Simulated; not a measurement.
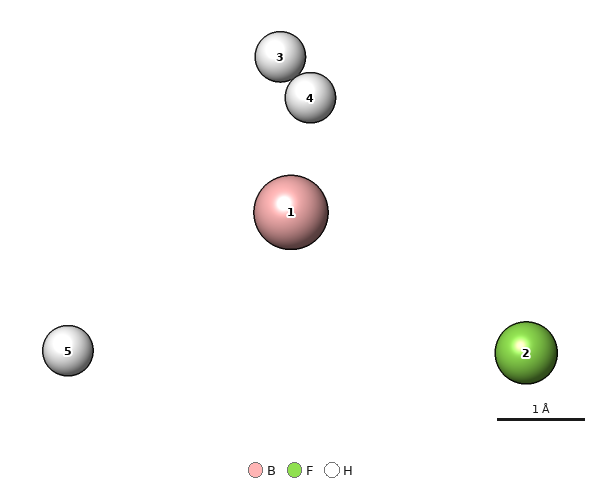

The structure (ball-and-stick view, seen at a tilt; atoms are numbered from 1 in the order of the input).

**Single-point calculation of BH₃F (charge −1)**

- system: BH₃F, charge −1
- method: RKS B2PLYP/6-31G

Some settings of this run were made unusual or wrong on purpose. The geometry was changed on purpose from one at this level: PBE0-D4/def2-TZVPD. Figures and captions count atoms from 1; the log counts them from 0 in places.

### The program's output
```
Functional definition: B2PLYP
  name "B2PLYP"
  cite "Grimme, J. Chem. Phys. 124, 034108 (2006) doi:10.1063/1.2148954"
  cite "Becke, Phys. Rev. A 38, 3098 (1988) doi:10.1103/PhysRevA.38.3098"
  cite "Lee, Yang & Parr, Phys. Rev. B 37, 785 (1988) doi:10.1103/PhysRevB.37.785"
  parameter a = 0.53
  parameter c = 0.27
  exchange = (1 - a)*b88_x + a*exact_x
  correlation = (1 - c)*lyp_c + c*(mp2_os + mp2_ss)
these checks for a lower state are left out or cut short: starts
297 factors; integrals over basis functions are off by at most 4.7e-4 eV
mean field evaluation 1: about -3393.5367 eV, gradient 7.6e1 eV
mean field evaluation 2: about -3393.5352 eV, gradient 7.6e1 eV
mean field evaluation 4: about -3412.3937 eV, gradient 5.5e1 eV
mean field evaluation 8: about -3417.9318 eV, gradient 2.6e1 eV
mean field evaluation 16: about -3419.8182 eV, gradient 9.0e-1 eV
mean field -3419.82501538 eV, -125.6762512746 hartree, gradient 3.6e-6 eV, S^2 0.000000; 0 other end points of the search recorded, 0 dependent functions left out; unrestricted orbitals would lower it
2 core orbitals not correlated: weight in the atoms' cores, before any rotation towards them, 1.000 or more for the frozen orbitals, at most 0.000 for the correlated occupied ones
reference -3419.82516013 eV, -125.6762565941 hartree; 7, 7 occupied and 15, 15 virtual orbitals, 297 factors
second order -13.90626819 eV of doubles, -0.00000000 eV of singles
the calculation of the forces begins
Total energy: -3423.57985254 eV, -125.8142389952 hartree
Atom 0 at    -0.090844     0.007599    -0.085711 Å, force    -0.241964     0.922040    -0.296090 eV/Å
Atom 1 at     0.072156     0.096399     3.110860 Å, force    -0.040828    -0.030778    -0.431247 eV/Å
Atom 2 at     2.671794     0.075134    -0.961778 Å, force    -0.462910    -0.004878     0.151756 eV/Å
Atom 3 at    -1.276294     2.104955    -0.842359 Å, force     0.632427    -1.151694     0.414615 eV/Å
Atom 4 at    -1.352428    -2.459556    -1.340452 Å, force     0.113274     0.265310     0.160966 eV/Å
Dipole moment:    -0.010242     0.003904     0.935933 e Å
Checks for a lower state left out: starts
```

The run was set up as follows.

### Input file
```yaml
crystal:
  periodic: [false, false, false]
  atoms:
    - {symbol: B, position_ang: [-0.090844, 0.007599, -0.085711]}
    - {symbol: F, position_ang: [0.072156, 0.096399, 3.110860]}
    - {symbol: H, position_ang: [2.671794, 0.075134, -0.961778]}
    - {symbol: H, position_ang: [-1.276294, 2.104955, -0.842359]}
    - {symbol: H, position_ang: [-1.352428, -2.459556, -1.340452]}
basis:
  gaussian: {orbitals: 6-31G}
total_charge: -1
hamiltonian: {xc: {name: B2PLYP}}
scf: {omitted_lower_state_checks: [starts]}
output: {forces: true}
```

Command:
```bash
dft run in.yaml --threads 4 --pin off --events-out ev --progress --plain --max-ram 3916MiB
```

### Outcome

```csv
quantity,value
outcome,converged
total energy,−3423.5799 eV
mean-field energy,−3419.8252 eV
SCF solution under orbital rotations,stable within restricted orbitals
largest force (length of the vector),1.378 eV/Å
hardware,"4 threads of Arm Neoverse V2, 23 GiB of memory available, shared host"
peak memory,0.24 GiB
```

### What went wrong

The input was spoiled on purpose: apart. The run converged all the same; its numbers are those of the faulty input and shouldn't be used.

The run behind this (5 atoms in its input) took 0.35 s on 4 threads of Arm Neoverse V2. The machine was shared, and the program was a development build.
